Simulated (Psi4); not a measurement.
C3H6O (acetone): the dipole moment, rung by rung

C3H6O: 10 atoms, total charge 0, spin state singlet. SMILES: `CC(C)=O`. Geometry: optimised at PBE0/def2-TZVP.

Each level gives the dipole moment (D). The values are calculated.

**The experiment to reproduce.** NIST CCCBDB gives the dipole moment of the gas as 2.88 D.

```
                                 level                    kind  program  value (D)  computed − measured  CPU time
   PBE-D4/def2-TZVPP (density fitting)                     GGA     Psi4       2.86                -0.02      87 s
r2SCAN-D4/def2-TZVPP (density fitting)                meta-GGA     Psi4       2.97                +0.09   4.9 min
 B3LYP-D4/def2-TZVPP (density fitting)           global hybrid     Psi4       2.99                +0.11      70 s
  PBE0-D4/def2-TZVPP (density fitting)           global hybrid     Psi4       3.00                +0.12      74 s
  wB97M-V/def2-TZVPP (density fitting)  range-separated hybrid     Psi4       2.99                +0.11     6 min
```

Nearest: PBE-D4/def2-TZVPP (density fitting) (-0.02 D); farthest: PBE0-D4/def2-TZVPP (density fitting) (+0.12 D). The measured dipole is a vibrational average, so differences of a few hundredths of a debye mean little. Computed less measured by kind, in D (def2-TZVPP rows): GGA -0.02; meta-GGA +0.09; global hybrid +0.11 to +0.12; range-separated hybrid +0.11. Magnitudes only. CPU times are rough (shared hosts): they show what a rung costs within a factor of a few.

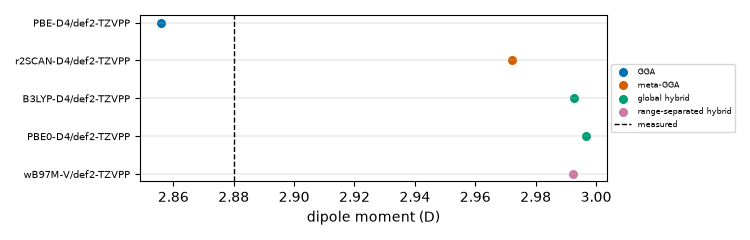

The values of the table, level by level.

Cost: of two of the runs behind this (Psi4; inputs of 10 atoms), the shorter took 23 s of wall time and the longer 24 s, on 2 threads of Intel Xeon Platinum 8259CL (Skylake/Cascade Lake). Launch command of the longer: `psi4 -n 2 job.dat job.out`. The machines were shared, so the times are rough.
